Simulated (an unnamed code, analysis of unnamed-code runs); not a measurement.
# Preparing AlClO (Pmmn) as a host crystal, part 4 of 4

Aim: the runs on the perfect crystal AlClO (Pmmn) that a defect calculation needs first.

unnamed code; plane-wave PAW DFT, LDA; relaxation of the host's cell and atoms (the session's first sound run).

So far. Step 3 (Dielectric tensors of the host): The principal values of the electronic dielectric tensor are 2.94, 3.12 and 3.43. The principal values of the static dielectric tensor are 4.65, 5.08 and 9.45.

### Step 7. Defect free supercell relaxed from displaced atoms

This step: plane-wave PAW DFT, LDA; relaxation of the defect-free supercell from random displacements, a test of the host's stability (unnamed code).

pristine.rattled/input.yaml reads:

```yaml
crystal:
  lattice:
    - [6.2235768279, 7.1926694132, 0.0]
    - [-6.2235768279, 7.1926694132, 0.0]
    - [0.0, 0.0, 7.647512039]
  atoms:
    - { symbol: Al, position: [0.125, 0.375, 0.8931245516] }
    - { symbol: Al, position: [0.375, 0.125, 0.8931245516] }
    - { symbol: Al, position: [0.125, 0.125, 0.1068754484] }
    - { symbol: Al, position: [0.375, 0.375, 0.1068754484] }
    - { symbol: Cl, position: [0.0, 0.0, 0.6754853163] }
    - { symbol: Cl, position: [0.25, 0.25, 0.6754853163] }
    - { symbol: Cl, position: [0.0, 0.25, 0.3245146837] }
    - { symbol: Cl, position: [0.25, 0.0, 0.3245146837] }
    - { symbol: O, position: [0.0, 0.25, 0.9498004005] }
    - { symbol: O, position: [0.25, 0.0, 0.9498004005] }
    - { symbol: O, position: [0.0, 0.0, 0.0501995995] }
    - { symbol: O, position: [0.25, 0.25, 0.0501995995] }
    - { symbol: Al, position: [0.125, 0.875, 0.8931245516] }
    - { symbol: Al, position: [0.375, 0.625, 0.8931245516] }
    - { symbol: Al, position: [0.125, 0.625, 0.1068754484] }
    - { symbol: Al, position: [0.375, 0.875, 0.1068754484] }
    - { symbol: Cl, position: [0.0, 0.5, 0.6754853163] }
    - { symbol: Cl, position: [0.25, 0.75, 0.6754853163] }
    - { symbol: Cl, position: [0.0, 0.75, 0.3245146837] }
    - { symbol: Cl, position: [0.25, 0.5, 0.3245146837] }
    - { symbol: O, position: [0.0, 0.75, 0.9498004005] }
    - { symbol: O, position: [0.25, 0.5, 0.9498004005] }
    - { symbol: O, position: [0.0, 0.5, 0.0501995995] }
    - { symbol: O, position: [0.25, 0.75, 0.0501995995] }
    - { symbol: Al, position: [0.625, 0.375, 0.8931245516] }
    - { symbol: Al, position: [0.875, 0.125, 0.8931245516] }
    - { symbol: Al, position: [0.625, 0.125, 0.1068754484] }
    - { symbol: Al, position: [0.875, 0.375, 0.1068754484] }
    - { symbol: Cl, position: [0.5, 0.0, 0.6754853163] }
    - { symbol: Cl, position: [0.75, 0.25, 0.6754853163] }
    - { symbol: Cl, position: [0.5, 0.25, 0.3245146837] }
    - { symbol: Cl, position: [0.75, 0.0, 0.3245146837] }
    - { symbol: O, position: [0.5, 0.25, 0.9498004005] }
    - { symbol: O, position: [0.75, 0.0, 0.9498004005] }
    - { symbol: O, position: [0.5, 0.0, 0.0501995995] }
    - { symbol: O, position: [0.75, 0.25, 0.0501995995] }
    - { symbol: Al, position: [0.625, 0.875, 0.8931245516] }
    - { symbol: Al, position: [0.875, 0.625, 0.8931245516] }
    - { symbol: Al, position: [0.625, 0.625, 0.1068754484] }
    - { symbol: Al, position: [0.875, 0.875, 0.1068754484] }
    - { symbol: Cl, position: [0.5, 0.5, 0.6754853163] }
    - { symbol: Cl, position: [0.75, 0.75, 0.6754853163] }
    - { symbol: Cl, position: [0.5, 0.75, 0.3245146837] }
    - { symbol: Cl, position: [0.75, 0.5, 0.3245146837] }
    - { symbol: O, position: [0.5, 0.75, 0.9498004005] }
    - { symbol: O, position: [0.75, 0.5, 0.9498004005] }
    - { symbol: O, position: [0.5, 0.5, 0.0501995995] }
    - { symbol: O, position: [0.75, 0.75, 0.0501995995] }
basis:
  ecutwfc: 420
  xc_grid: 2
hamiltonian:
  xc: lda
kpoints:
  mp_grid: { grid: [1, 1, 1] }
scf:
  occupations: { method: fermi_dirac, width: 0.01 }
  max_iter: 80
output:
  forces: true
relax:
  f_tol: 0.01
  max_steps: 120
  random_displacement: { amplitude: 0.08, seed: 57 }
checkpoint:
  write: "../pristine.rattled.run"
  compress: false
  write_wavefunctions: false
  write_every: 100000
```

The run is started by

```bash
> dft run input.yaml --threads 4 --pin off --max-ram 7536MiB --backend cpu --events-out ev --progress --plain --runs-dir out
```

Numbers of over 12 decimals in the logs are rounded to 6 here.

The log of the run:

```text
[...]
Crystal: 48 atoms, lattice volume = 684.668 Å³
Basis set: ecut = 420 eV, 13393 PW (Γ), exchange–correlation on 128×128×108 points (8 copies of the dense FFT grid, shifted against one another)
Bands: 176, of which v1, the nominal top of the filled ones, is band 128 counted from 1 (127 counted from 0)
Symmetry: 1 space group operations
k-points: 1
[...]
SCF iter   1: F=—  HF=-33870.630622 eV  |F-HF|=—  |Δ(HF+E_count)|=         —  Δρ=1.07e-2  dr2=6.82e-1  ethr=1.77e-3  ⟨swp⟩=7.0  Hψ=863  notcnv=0  defer=28
[...]
SCF iter   7: F=-33870.412534 eV  HF=-33870.412534 eV  |F-HF|=3.03e-8  |Δ(HF+E_count)|=   9.17e-8  Δρ=1.19e-5  dr2=8.86e-7  ethr=9.77e-10  ⟨swp⟩=3.0  Hψ=598  notcnv=0
SCF 1 converged in 7 iterations: F = -33870.412534 eV  dr2 = 8.86e-7
[...]
relax step   1: F+E_penalty+E_count = -33870.41253412 eV  Δ(F+E_penalty+E_count) = +0.000e0 eV  max|allowed force component| = 2.653e0 eV/Å  Δτ_max = 0.0000 Å  (7 SCF iters, dr2 threshold 2.50e-6 eV, accepted)
[...]
relax step   2: F+E_penalty+E_count = -33871.90791558 eV  Δ(F+E_penalty+E_count) = -1.495e0 eV  max|allowed force component| = 1.757e0 eV/Å  Δτ_max = 0.0911 Å  (6 SCF iters, dr2 threshold 1.00e-4 eV, accepted)
relax step   3: F+E_penalty+E_count = -33872.60689052 eV  Δ(F+E_penalty+E_count) = -6.990e-1 eV  max|allowed force component| = 2.886e-1 eV/Å  Δτ_max = 0.0850 Å  (6 SCF iters, dr2 threshold 1.00e-4 eV, accepted)
relax step   4: F+E_penalty+E_count = -33872.63240319 eV  Δ(F+E_penalty+E_count) = -2.551e-2 eV  max|allowed force component| = 6.018e-3 eV/Å  Δτ_max = 0.0372 Å  (5 SCF iters, dr2 threshold 5.20e-6 eV, accepted)
[...]
SCF iter   4: F=-33872.632404 eV  HF=-33872.632404 eV  |F-HF|=3.57e-9  |Δ(HF+E_count)|=   8.09e-8  Δρ=9.79e-7  dr2=6.91e-9  ethr=3.91e-11  ⟨swp⟩=3.0  Hψ=594  notcnv=0
SCF 5 converged in 4 iterations: F = -33872.632404 eV  dr2 = 6.91e-9
relax step   5: F+E_penalty+E_count = -33872.63240389 eV  Δ(F+E_penalty+E_count) = -7.009e-7 eV  max|allowed force component| = 5.816e-3 eV/Å  Δτ_max = 0.0000 Å  (4 SCF iters, accepted)
SCF converged after 4 iterations
Free energy (F): -33872.632404 eV
[...]
Internal energy: -33872.632404 eV  (E = F + TS)
E sigma→0 (E₀):  -33872.632404 eV
Fermi energy:    6.958972 eV
[...]
--- Forces (eV/Å), atoms counted from 1 ---
  atom   1  Al    -0.00086041     0.00581298     0.00222567
  atom   2  Al     0.00030408     0.00305312     0.00422689
  atom   3  Al    -0.00077216    -0.00462477     0.00251472
  atom   4  Al    -0.00041720    -0.00150536     0.00300864
  atom   5  Cl    -0.00005327     0.00017416    -0.00301996
  atom   6  Cl     0.00038263     0.00422560    -0.00215635
  atom   7  Cl    -0.00077429     0.00294666     0.00007490
  atom   8  Cl     0.00125364    -0.00372672     0.00132076
  atom   9  O     -0.00252202    -0.00064021    -0.00259166
  atom  10  O      0.00041745     0.00019150    -0.00397264
  atom  11  O     -0.00010458     0.00116357    -0.00374649
  atom  12  O     -0.00073061    -0.00087648     0.00100185
  atom  13  Al     0.00170883    -0.00068323     0.00020727
  atom  14  Al     0.00409352     0.00220232     0.00325510
  atom  15  Al     0.00049697    -0.00168223     0.00342623
  atom  16  Al     0.00167290     0.00303416     0.00458091
  atom  17  Cl     0.00049660     0.00240896    -0.00444982
  atom  18  Cl     0.00087231    -0.00000365    -0.00057862
  atom  19  Cl     0.00016234     0.00015847     0.00199097
  atom  20  Cl     0.00409296    -0.00190046     0.00322842
  atom  21  O      0.00213196     0.00138839    -0.00196803
  atom  22  O     -0.00200396    -0.00094868    -0.00235726
  atom  23  O     -0.00076845    -0.00007608     0.00206429
  atom  24  O     -0.00135152    -0.00123009    -0.00198463
  atom  25  Al     0.00183430    -0.00165925    -0.00425143
  atom  26  Al     0.00217207     0.00049589     0.00212251
  atom  27  Al     0.00076531    -0.00316126     0.00581694
  atom  28  Al     0.00125581     0.00240442     0.00185407
  atom  29  Cl     0.00132188    -0.00114612    -0.00471501
  atom  30  Cl    -0.00206715    -0.00258009    -0.00107666
  atom  31  Cl     0.00113814     0.00055239     0.00268937
  atom  32  Cl     0.00017763    -0.00175364     0.00367017
  atom  33  O      0.00029873    -0.00041765     0.00049998
  atom  34  O     -0.00261889    -0.00051256    -0.00081961
  atom  35  O     -0.00021361     0.00197065    -0.00385627
  atom  36  O      0.00107139    -0.00185074    -0.00282510
  atom  37  Al    -0.00122582    -0.00036043    -0.00116430
  atom  38  Al    -0.00064507     0.00000000     0.00474139
  atom  39  Al    -0.00064100    -0.00299985     0.00479405
  atom  40  Al     0.00129280     0.00179266    -0.00151041
  atom  41  Cl    -0.00036862    -0.00178871    -0.00402751
  atom  42  Cl    -0.00290112     0.00093887    -0.00317709
  atom  43  Cl    -0.00126984    -0.00123198    -0.00127688
  atom  44  Cl     0.00054744    -0.00124210    -0.00042501
  atom  45  O     -0.00481213     0.00244404    -0.00374379
  atom  46  O     -0.00059377     0.00078961    -0.00005332
  atom  47  O     -0.00364045    -0.00040276     0.00113351
  atom  48  O      0.00138913     0.00085720    -0.00067876
  max |Σ_I F_I| component: 2.20e-5 eV/Å
--- Relaxed structure (5 steps of the walk, 5 accepted, 0 SCFs on fresh bases) ---
  F+E_penalty+E_count = -33872.63240389 eV   max|allowed force component| = 5.816e-3 eV/Å
  atoms:
    - { symbol: Al, position: [0.125567, 0.374639, 0.894410] }
    - { symbol: Al, position: [0.375570, 0.124667, 0.894382] }
    - { symbol: Al, position: [0.125629, 0.124719, 0.108291] }
    - { symbol: Al, position: [0.375598, 0.374724, 0.108130] }
    - { symbol: Cl, position: [0.000545, -0.000330, 0.676518] }
    - { symbol: Cl, position: [0.250389, 0.249488, 0.676397] }
    - { symbol: Cl, position: [0.000516, 0.249616, 0.326306] }
    - { symbol: Cl, position: [0.250751, -0.000144, 0.326282] }
    - { symbol: O, position: [0.000608, 0.249656, 0.951757] }
    - { symbol: O, position: [0.250587, -0.000310, 0.951733] }
    - { symbol: O, position: [0.000607, -0.000318, 0.051144] }
    - { symbol: O, position: [0.250608, 0.249712, 0.050972] }
    - { symbol: Al, position: [0.125548, 0.874735, 0.894511] }
    - { symbol: Al, position: [0.375557, 0.624723, 0.894356] }
    - { symbol: Al, position: [0.125581, 0.624708, 0.108164] }
    - { symbol: Al, position: [0.375585, 0.874684, 0.108250] }
    - { symbol: Cl, position: [0.000542, 0.499624, 0.676451] }
    - { symbol: Cl, position: [0.250562, 0.749767, 0.676430] }
    - { symbol: Cl, position: [0.000569, 0.749692, 0.326247] }
    - { symbol: Cl, position: [0.250603, 0.499818, 0.326137] }
    - { symbol: O, position: [0.000565, 0.749702, 0.951681] }
    - { symbol: O, position: [0.250613, 0.499680, 0.951567] }
    - { symbol: O, position: [0.000620, 0.499670, 0.050982] }
    - { symbol: O, position: [0.250591, 0.749698, 0.051032] }
    - { symbol: Al, position: [0.625604, 0.374743, 0.894481] }
    - { symbol: Al, position: [0.875589, 0.124716, 0.894483] }
    - { symbol: Al, position: [0.625569, 0.124742, 0.108142] }
    - { symbol: Al, position: [0.875586, 0.374713, 0.108289] }
    - { symbol: Cl, position: [0.500660, -0.000274, 0.676496] }
    - { symbol: Cl, position: [0.750739, 0.249810, 0.676472] }
    - { symbol: Cl, position: [0.500536, 0.249742, 0.326147] }
    - { symbol: Cl, position: [0.750594, -0.000186, 0.326220] }
    - { symbol: O, position: [0.500594, 0.249686, 0.951538] }
    - { symbol: O, position: [0.750611, -0.000285, 0.951670] }
    - { symbol: O, position: [0.500598, -0.000325, 0.051053] }
    - { symbol: O, position: [0.750567, 0.249754, 0.051064] }
    - { symbol: Al, position: [0.625613, 0.874684, 0.894517] }
    - { symbol: Al, position: [0.875604, 0.624694, 0.894396] }
    - { symbol: Al, position: [0.625608, 0.624710, 0.108214] }
    - { symbol: Al, position: [0.875566, 0.874718, 0.108332] }
    - { symbol: Cl, position: [0.500641, 0.499744, 0.676441] }
    - { symbol: Cl, position: [0.750584, 0.749642, 0.676475] }
    - { symbol: Cl, position: [0.500619, 0.749691, 0.326283] }
    - { symbol: Cl, position: [0.750660, 0.499785, 0.326281] }
    - { symbol: O, position: [0.500606, 0.749651, 0.951699] }
    - { symbol: O, position: [0.750615, 0.499723, 0.951685] }
    - { symbol: O, position: [0.500642, 0.499662, 0.050986] }
    - { symbol: O, position: [0.750571, 0.749738, 0.051055] }
```

Run time: 5.9 s. Hardware: 4 threads of Intel Xeon Platinum 8488C (Sapphire Rapids), shared host; peak memory 0.79 GiB.

Step by step:

```
step  energy less that of the first step (eV)  largest force component (eV/Å)
   1                                   0.0000                          2.6528
   2                                  -1.4954                          1.7573
   3                                  -2.1944                          0.2886
   4                                  -2.2199                          0.0060
   5                                  -2.2199                          0.0058
```

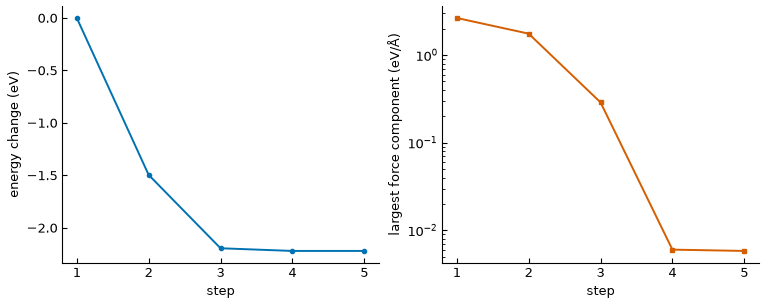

Energy and largest force along the relaxation.

The relaxation ends 46 meV an atom lower than the displaced start, with a largest force component of 0.0058 eV/Å.

### Step 8. What came out

```
primitive cell vectors, lengths                                      : 3.112, 3.596, 7.648 Å
electronic dielectric constant                                       : principal values (2.94, 3.12, 3.43)
static dielectric constant                                           : principal values (4.65, 5.08, 9.45)
gap on the k-mesh of the response run (PBEsol)                       : 5.94 eV
supercell relaxed in its symmetry less the displaced and relaxed one : 0.000 eV
energy an atom at the zone centre alone less that on the dense mesh  : 0.004 eV
```

**Reading.** Step 7: The energy fell by 2.220 eV from the randomly displaced start; the atoms end within 0.005 Å of the sites as typed, once the mean shift is taken out. The displaced cell ends within 0.01 eV of the symmetric one relaxed in its symmetry, so no lower structure shows in this supercell. The k-mesh can miss the band edges, so this gap is an upper bound at this level. All at zero temperature.

[Logs are printed without paths, hosts, clocks, repeated set-up lines and the standing remarks that a program may print on its own settings, such as how far it seeks lower states.]

[Hosts, paths, dates, database ids (printed as entryN), source tags and the programs' standing remarks are cut or masked in the printed files.]

[Runs of the host that timed out are not shown.]

[For some hosts the program warned that the k-mesh of the response run may be too coarse for force constants and the static dielectric constant; such warnings are not always shown.]
